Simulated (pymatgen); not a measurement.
# ScS: X-ray and neutron lines compared

ScS (space group Fm3̄m, No. 225), with a = 5.166 Å. Both patterns were computed from this one structure by kinematic theory, for Cu Kα radiation (1.5418 Å) and neutrons of 1.622 Å (nuclear scattering alone). The axis Q = 4π sin θ/λ doesn’t depend on the wavelength, so lines of the same planes stand at the same place.

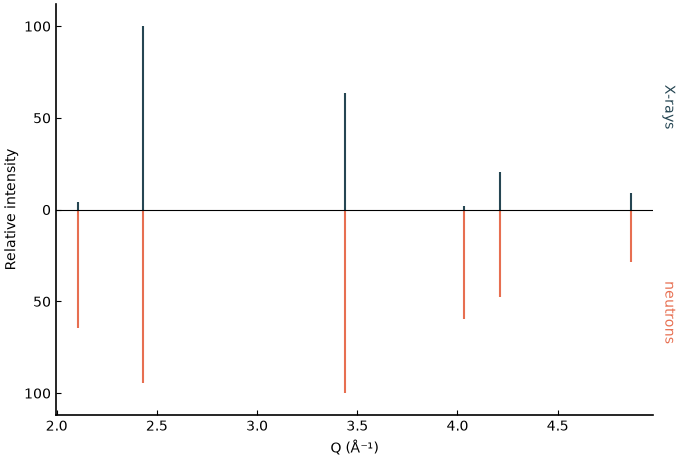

In the range that both cover, (200) (d = 2.583 Å) is the strongest line with X-rays and (220) (d = 1.827 Å) with neutrons. (111) goes from 4 % with X-rays to 64 % with neutrons. X-rays scatter from electrons, so Sc with 21 of them outweighs S with 16, and the atoms' scattering falls off towards high Q. Neutrons scatter from nuclei, without such a fall-off, and with scattering lengths that have nothing to do with the number of electrons: 12.3 fm for Sc and 2.8 fm for S. Both patterns are scaled to their strongest line in the range shown; lines under about 2 % are missing.

Wall times of the underlying runs (pymatgen, ScS), all on 1 thread of Arm Neoverse N1, shared host:

| run | wall time |
| --- | --- |
| X-ray powder pattern | 2.5 s |
| neutron powder pattern | 3.6 s |
